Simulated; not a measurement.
# CH₃F (singlet): correlated methods under varied settings at a displaced geometry (v2)

What do other methods and options give for CH₃F (singlet) at this geometry, and how long do they take?

Method: the settings change from run to run; program: unnamed code, Gaussian basis.

15 further runs of the same task are left out: 3 for a known fault of the program, 4 that didn't finish, 8 set aside as unsound or not needed.

## (1) The system

The geometry is a PBE0/def2-TZVP stationary point (not a proven minimum) with its atoms shifted at random (size 0.100 Å).

5 atoms, charge 0, spin multiplicity 1.

Atoms are counted from 1 here; the program's logs count them from 0.

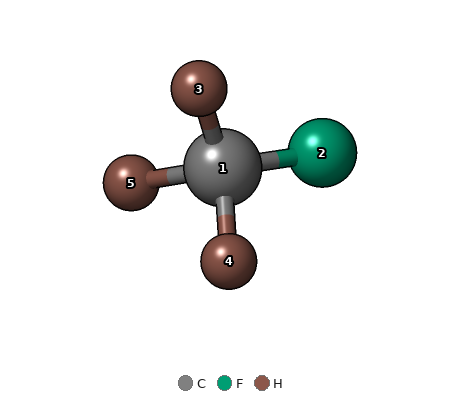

The structure; carbon grey, fluorine teal, hydrogen brown; atoms are numbered from 1 in the order of the file.

## (2) MP2 on UHF/cc-pVDZ

Contents of in.yaml:

```yaml
crystal:
  periodic: [false, false, false]
  atoms:
    - {symbol: C, position_ang: [-0.638562, -0.006316, -0.001215]}
    - {symbol: F, position_ang: [0.572863, 0.016293, 0.003667]}
    - {symbol: H, position_ang: [-1.094584, 0.998203, 0.005740]}
    - {symbol: H, position_ang: [-0.991099, -0.606973, 0.915258]}
    - {symbol: H, position_ang: [-1.102908, -0.623080, -0.975632]}
basis:
  gaussian: {orbitals: cc-pVDZ}
magnetization: {spin_polarized: true, initial_magnetization: 0}
correlation: {method: mp2, electrons: all}
accuracy: high
output: {forces: true}
```

Run with:

```bash
dft run in.yaml --threads 1 --pin off --events-out ev --progress --plain --max-ram 2393MiB
```

The log of the run:

```text
Functional definition: HF
  name "HF"
  cite "Fock, Z. Phys. 61, 126 (1930) doi:10.1007/BF01340294"
  parent pbe
  exchange = exact_x
  correlation = 0
950 factors; integrals over basis functions are off by at most 3.2e-9 eV
mean field evaluation 1: about -3781.8832 eV, gradient 1.2e1 eV
mean field evaluation 2: about -3781.9588 eV, gradient 1.2e1 eV
mean field evaluation 4: about -3782.6285 eV, gradient 1.5e0 eV
mean field evaluation 8: about -3782.6381 eV, gradient 3.6e-4 eV
mean field -3782.63807056 eV, -139.0093851287 hartree, gradient 2.4e-8 eV, S^2 0.000000; 0 other end points of the search recorded, 0 dependent functions left out
reference -3782.63807056 eV, -139.0093851287 hartree; 9, 9 occupied and 34, 34 virtual orbitals, 950 factors
second order -9.18722577 eV of doubles, -0.00000000 eV of singles
the calculation of the forces begins
Total energy: -3791.82529633 eV, -139.3470094485 hartree
Atom 0 at    -0.638562    -0.006316    -0.001215 Å, force   -10.567306    -2.885939    -0.825414 eV/Å
Atom 1 at     0.572863     0.016293     0.003667 Å, force    10.019717     0.466588    -0.408635 eV/Å
Atom 2 at    -1.094584     0.998203     0.005740 Å, force    -0.217094     0.039079     0.000913 eV/Å
Atom 3 at    -0.991099    -0.606973     0.915258 Å, force    -0.253437     0.810341    -0.973859 eV/Å
Atom 4 at    -1.102908    -0.623080    -0.975632 Å, force     1.018120     1.569930     2.206996 eV/Å
Dipole moment:    -0.177114     0.024078     0.018799 e Å
```

Wall time 0.99 s (1 thread of Arm Neoverse V2, shared host).

From the report: ⟨S²⟩ of the determinant 0.000 (pure singlet: 0.00).

## (3) CCSDT(Q)/B on RHF/STO-3G

Changes to in.yaml since step 2:

```diff
@@ -9,6 +9,7 @@
 basis:
-  gaussian: {orbitals: cc-pVDZ}
-magnetization: {spin_polarized: true, initial_magnetization: 0}
-correlation: {method: mp2, electrons: all}
+  gaussian: {orbitals: STO-3G}
+magnetization: {spin_polarized: false}
+correlation: {method: ccsdt_q_b, electrons: outside_noble_gas}
 accuracy: high
+scf: {omitted_lower_state_checks: [cluster_reference]}
 output: {forces: true}
```

Same command.

The log of the run (excerpt; [...] marks lines left out):

```text
Functional definition: HF
  name "HF"
  cite "Fock, Z. Phys. 61, 126 (1930) doi:10.1007/BF01340294"
  parent pbe
[...]
206 factors; integrals over basis functions are off by at most 2.3e-8 eV
[...]
mean field -3731.07940396 eV, -137.1146390791 hartree, gradient 7.2e-8 eV, S^2 0.000000; 0 other end points of the search recorded, 0 dependent functions left out
2 core orbitals not correlated: weight in the atoms' cores, before any rotation towards them, 1.000 or more for the frozen orbitals, at most 0.000 for the correlated occupied ones
reference -3731.07940396 eV, -137.1146390791 hartree; 7, 7 occupied and 4, 4 virtual orbitals, 206 factors
second order -1.91640123 eV of doubles, -0.00000000 eV of singles
cycle   1  -2.35701234 eV  change   -4.4e-1 eV  update   5.6e-2
[...]
cycle  19  -2.64615701 eV  change  -9.3e-10 eV  update  6.4e-10
perturbative correction -0.00068043 eV, -0.0000250055 hartree
[...]
Total energy: -3733.72624140 eV, -137.2119085611 hartree
Atom 0 at    -0.638562    -0.006316    -0.001215 Å, force   -14.202765    -3.614354    -1.299097 eV/Å
Atom 1 at     0.572863     0.016293     0.003667 Å, force    15.047518     0.585568    -0.484239 eV/Å
Atom 2 at    -1.094584     0.998203     0.005740 Å, force    -0.912666     0.927886     0.041445 eV/Å
Atom 3 at    -0.991099    -0.606973     0.915258 Å, force    -0.772005     0.522389    -0.397816 eV/Å
Atom 4 at    -1.102908    -0.623080    -0.975632 Å, force     0.839918     1.578511     2.139707 eV/Å
Dipole moment:    -0.108274     0.016524     0.008523 e Å
Checks for a lower state left out: cluster_reference
```

Run time: 9 s. Hardware: 1 thread of Arm Neoverse V2, shared host; peak memory 0.28 GiB.

From the report: correlation -2.6468 eV; T1 0.006; largest double amplitude 0.08.

## (4) BCCD(T) on UHF/def2-mTZVP

Changes to in.yaml since step 3:

```diff
@@ -9,7 +9,5 @@
 basis:
-  gaussian: {orbitals: STO-3G}
-magnetization: {spin_polarized: false}
-correlation: {method: ccsdt_q_b, electrons: outside_noble_gas}
-accuracy: high
-scf: {omitted_lower_state_checks: [cluster_reference]}
+  gaussian: {orbitals: def2-mTZVP, point_charges: [{charge: -0.50, position_ang: [4.399, 0.910, -0.691]}]}
+magnetization: {spin_polarized: true, initial_magnetization: 0}
+correlation: {method: bccd_t, electrons: outside_noble_gas}
 output: {forces: true}
```

Launched as before.

The log of the run (excerpt; [...] marks lines left out):

```text
Functional definition: HF
  name "HF"
  cite "Fock, Z. Phys. 61, 126 (1930) doi:10.1007/BF01340294"
  parent pbe
[...]
433 factors; integrals over basis functions are off by at most 1.3e-3 eV
[...]
mean field -3783.78575953 eV, -139.0515619205 hartree, gradient 2.0e-6 eV, S^2 0.000000; 0 other end points of the search recorded, 0 dependent functions left out
2 core orbitals not correlated: weight in the atoms' cores, before any rotation towards them, 1.000 or more for the frozen orbitals, at most 0.000 for the correlated occupied ones
reference -3783.78575953 eV, -139.0515619205 hartree; 7, 7 occupied and 38, 38 virtual orbitals, 433 factors
second order -8.89061844 eV of doubles, -0.00000000 eV of singles
cycle   1  -9.06296122 eV  change   -1.7e-1 eV  update   6.6e-2
[...]
cycle  10  -9.34368659 eV  change    3.0e-7 eV  update   1.3e-6
perturbative correction -0.25903206 eV, -0.0095192527 hartree
[...]
Total energy: -3793.38847818 eV, -139.4044553221 hartree
Atom 0 at    -0.638562    -0.006316    -0.001215 Å, force   -11.085516    -2.619615    -0.656725 eV/Å
Atom 1 at     0.572863     0.016293     0.003667 Å, force    10.219752     0.443084    -0.388740 eV/Å
Atom 2 at    -1.094584     0.998203     0.005740 Å, force    -0.039701    -0.133688    -0.005312 eV/Å
Atom 3 at    -0.991099    -0.606973     0.915258 Å, force    -0.145733     0.824752    -0.985153 eV/Å
Atom 4 at    -1.102908    -0.623080    -0.975632 Å, force     1.023356     1.475314     2.042062 eV/Å
Dipole moment:    -0.178010     0.029755     0.015884 e Å
```

Run time: 5.5 s. Hardware: 1 thread of Arm Neoverse V2, shared host.

From the report: ⟨S²⟩ of the determinant 0.000 (pure singlet: 0.00); correlation -9.6027 eV; largest double amplitude 0.05.

## (5) The runs in one table

| level | correlated | functions | energy (eV) | time |
| --- | --- | --- | --- | --- |
| MP2 on UHF/cc-pVDZ | all | 43 | -3791.8253 | 0.99 s |
| CCSDT(Q)/B on RHF/STO-3G | outside noble gas | 13 | -3733.7262 | 9 s |
| BCCD(T) on UHF/def2-mTZVP (beside a point charge) | outside noble gas | 47 | -3793.3885 | 5.5 s |

## (6) Outcome

| quantity | value |
| --- | --- |
| runs | 3 |
| quickest | MP2 on UHF/cc-pVDZ, 0.99 s |
| slowest | CCSDT(Q)/B on RHF/STO-3G, 9 s |

Total energies in different bases, with other cores or another treatment of relativity can't be set against each other. CCSDT(Q)/B on RHF/STO-3G took 9 times as long as MP2 on UHF/cc-pVDZ; the jobs differ in more than the method.
